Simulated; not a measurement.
**ZrN3 (sextet): geometry optimisation**

Aim: relax a generated start of ZrN3 (sextet) and see which bonds hold.

The runs use an electronic-structure code, Gaussian basis; UKS PBE0/def2-TZVP.

### Step 1. The starting structure

4 atoms, charge 0, spin multiplicity 6.

Atoms are counted from 1 here; the program's logs count them from 0.

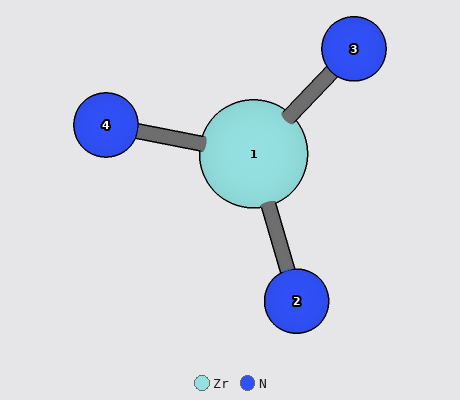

As it starts; zirconium light teal, nitrogen blue; atoms are numbered from 1 in the order of the file.

The start was built by rule and, where that kept it together, relaxed with GFN2-xTB. Sticks and bond lists go by distance. No spin-orbit coupling is included. Elements past krypton take def2 core potentials. 

### Step 2. The run

in.yaml reads:

```yaml
crystal:
  periodic: [false, false, false]
  atoms:
    - {symbol: Zr, position_ang: [0.000054, -0.000255, -0.211701]}
    - {symbol: N, position_ang: [1.847388, 0.014866, 0.460047]}
    - {symbol: N, position_ang: [-0.936263, 1.593384, 0.457435]}
    - {symbol: N, position_ang: [-0.911476, -1.606588, 0.461299]}
basis:
  gaussian: {orbitals: def2-TZVP}
magnetization: {spin_polarized: true, initial_magnetization: 5}
hamiltonian: {xc: pbe0}
relax: {f_tol: 0.004, max_steps: 80}
```

The run is started by

```
$ dft run in.yaml --threads 1 --pin off --events-out ev --progress --plain --max-ram 2176MiB
```

Output, shortened:

```text
Functional definition: PBE0
  name "PBE0"
  cite "Adamo & Barone, J. Chem. Phys. 110, 6158 (1999) doi:10.1063/1.478522"
  cite "Perdew, Burke & Ernzerhof, Phys. Rev. Lett. 77, 3865 (1996) doi:10.1103/PhysRevLett.77.3865"
  parent pbe
[...]
864 factors; their error is unknown
[...]
mean field -5737.75908447 eV, -210.8587571615 hartree, gradient 6.6e-6 eV, S^2 8.932359; 8 other end points of the search recorded, 0 dependent functions left out
[...]
reference -5737.75913738 eV, -210.8587591058 hartree; 19, 14 occupied and 114, 119 virtual orbitals, 864 factors
WARN: the results are in doubt because the forces break the atoms' symmetry
relax step   1: F+E_penalty+E_count = -5737.75908447 eV  Δ(F+E_penalty+E_count) = +0.000e0 eV  max|allowed force component| = 6.455e-1 eV/Å  Δτ_max = 0.0000 Å  (430 SCF iters, accepted)
[...]
relax step   3: F+E_penalty+E_count = -5737.86577645 eV  Δ(F+E_penalty+E_count) = -4.015e-2 eV  max|allowed force component| = 9.214e-1 eV/Å  Δτ_max = 0.1926 Å  (102 SCF iters, accepted)
[...]
relax step   5: F+E_penalty+E_count = -5737.92023553 eV  Δ(F+E_penalty+E_count) = -1.143e-2 eV  max|allowed force component| = 2.681e-1 eV/Å  Δτ_max = 0.0426 Å  (93 SCF iters, accepted)
[...]
relax step   7: F+E_penalty+E_count = -5737.93751446 eV  Δ(F+E_penalty+E_count) = -5.445e-3 eV  max|allowed force component| = 1.438e-1 eV/Å  Δτ_max = 0.0567 Å  (93 SCF iters, accepted)
[...]
relax step   9: F+E_penalty+E_count = -5737.94232280 eV  Δ(F+E_penalty+E_count) = -4.808e-3 eV  max|allowed force component| = 3.448e-2 eV/Å  Δτ_max = 0.0490 Å  (89 SCF iters, accepted)
[...]
relax step  10: F+E_penalty+E_count = -5737.94245845 eV  Δ(F+E_penalty+E_count) = -1.356e-4 eV  max|allowed force component| = 8.993e-3 eV/Å  Δτ_max = 0.0070 Å  (81 SCF iters, accepted)
[...]
relax step  11: F+E_penalty+E_count = -5737.94247037 eV  Δ(F+E_penalty+E_count) = -1.193e-5 eV  max|allowed force component| = 9.298e-4 eV/Å  Δτ_max = 0.0020 Å  (74 SCF iters, accepted)
864 factors; their error is unknown
[...]
mean field -5737.94247037 eV, -210.8654964691 hartree, gradient 1.1e-5 eV, S^2 8.865818; 7 other end points of the search recorded, 0 dependent functions left out
[...]
reference -5737.94252111 eV, -210.8654983337 hartree; 19, 14 occupied and 114, 119 virtual orbitals, 864 factors
Total energy: -5737.94252111 eV, -210.8654983337 hartree
Atom 0 at     0.012288    -0.023286    -0.230705 Å, force     0.000404     0.000076    -0.000774 eV/Å
Atom 1 at     1.935288     0.193227     0.460901 Å, force     0.000606    -0.000320     0.000166 eV/Å
Atom 2 at    -0.833698     1.424555     0.467765 Å, force    -0.000778     0.000930     0.000288 eV/Å
Atom 3 at    -1.114174    -1.593090     0.469119 Å, force    -0.000232    -0.000686     0.000321 eV/Å
Dipole moment:     0.068501    -0.121738    -1.015132 e Å
```

Run time: 3.6 min. Hardware: 1 thread of Intel Xeon Platinum 8488C, shared host; peak memory 0.42 GiB.

Relaxation path: (the energy doesn't fall at every step)

```
step  energy from step 1 (eV)  largest force component (eV/Å)
   1                   0.0000                          0.6455
   2                  -0.0665                          0.8895
   3                  -0.1067                          0.9214
   4                  -0.1497                          0.2671
   5                  -0.1612                          0.2681
   6                  -0.1730                          0.2075
   7                  -0.1784                          0.1438
   8                  -0.1432                          0.5101
   9                  -0.1832                          0.0345
  10                  -0.1834                          0.0090
  11                  -0.1834                          0.0009
```

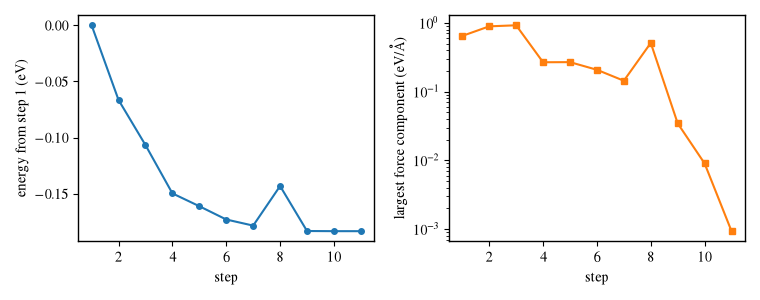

Energy and force, step by step.

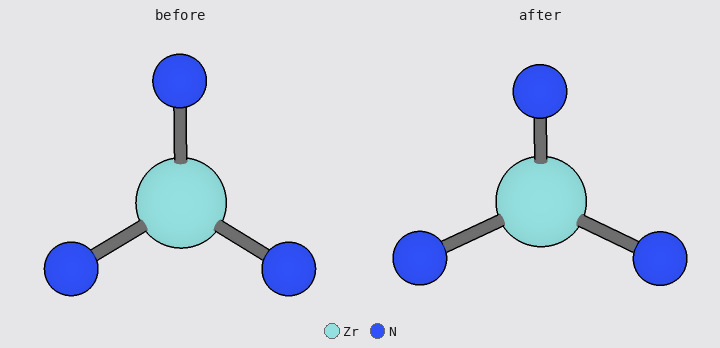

Before and after, at one scale.

Bond lengths before and after, largest changes first:

```
  bond  before (Å)  after (Å)  change (Å)
Zr1–N3       1.966      1.817      -0.149
Zr1–N2       1.966      2.055      +0.089
Zr1–N4       1.966      2.055      +0.089
```

Mulliken charges at the end point, from the report:

```
atom  value (e)
 Zr1       1.17
  N2      -0.37
  N3      -0.44
  N4      -0.37
```

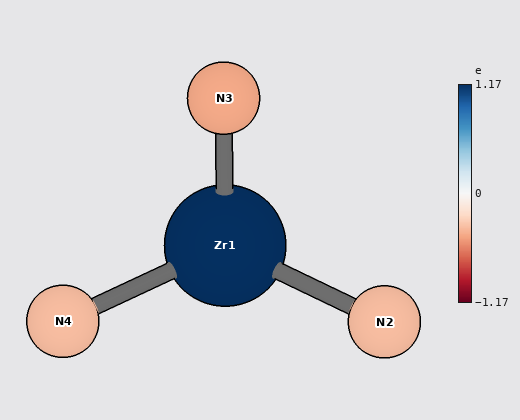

Mulliken charges at the end point, from the report, as colours on the atoms.

At the end: Bond lengths: Zr1–N2 2.055 Å, Zr1–N3 1.817 Å, Zr1–N4 2.055 Å. Angles: N2–Zr1–N3 102.9°, N2–Zr1–N4 118.6°, N3–Zr1–N4 102.9°.

### Step 3. What came out

```
                  quantity          value
                     steps             11
             energy gained       0.183 eV
shift from the start (rms)        0.174 Å
              total energy  -5737.9425 eV
             dipole moment         4.92 D
                      ⟨S²⟩          8.866
```

In words: The bonds of the start are those of the end. Zr1–N3 went from 1.966 to 1.817 Å. The determinant is spin-contaminated (excess 0.12). No vibrations were run, so this is a stationary point, not a proven minimum, and this spin need not be the ground state's.
